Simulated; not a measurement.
# Infrared and Raman spectrum of BiBrO from first principles

BiBrO in the tetragonal space group P4/nmm, a = 3.888 Å and c = 7.871 Å. The modes were computed with LDA by linear response. Each line is drawn with a width of 8 cm⁻¹, chosen for the plot; the lines are those of transverse modes, and the longitudinal ones of polar modes lie higher.

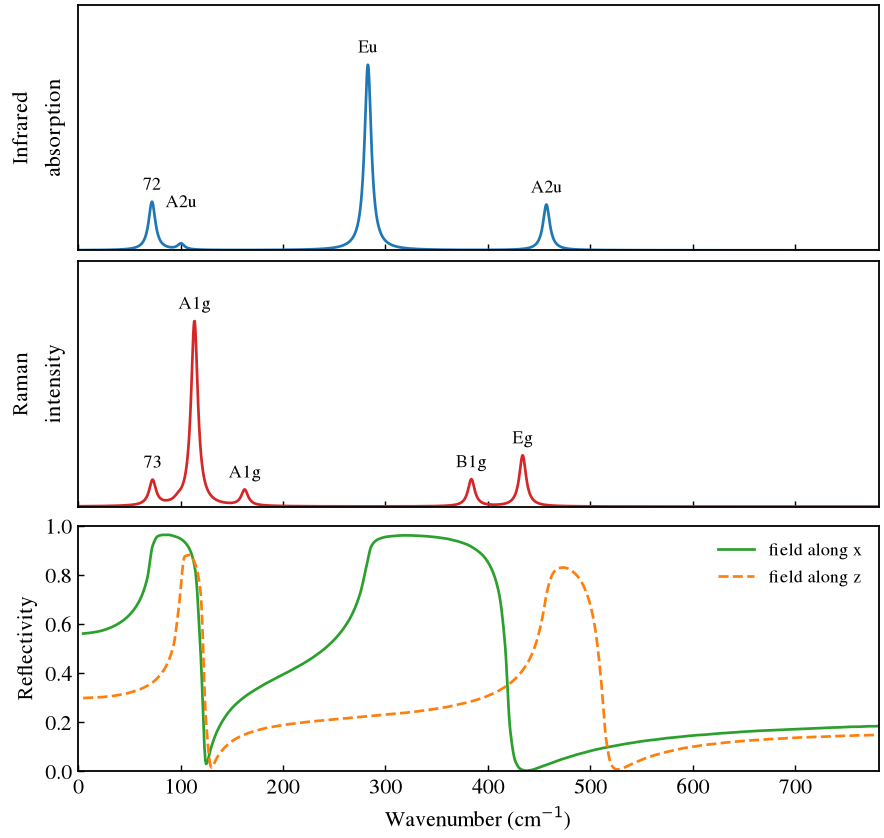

**At which wavenumber is the strongest infrared line?** 283.0 cm⁻¹.

**How many lines does the infrared spectrum show, counting those above 3 % of the strongest?** Four, although there are 15 optical modes at the zone centre.

**Is there a mode that shows in both spectra, and what does that say about the crystal?** No. That fits a crystal with a centre of inversion.

With the field along x more than 80 % of the light is reflected from about 70 to 115 cm⁻¹ and from about 280 to 405 cm⁻¹: reststrahlen bands. The reflectivity treats each mode as an oscillator whose damping is assumed to be 2 % of its frequency.

Run time: 6.4 min on 4 threads of Intel Xeon 6975P-C (Granite Rapids), shared host (DFPT phonons and Raman tensors, LDA, BiBrO, 6 atoms, k-mesh 6×6×4, cutoff 1142.9 eV).
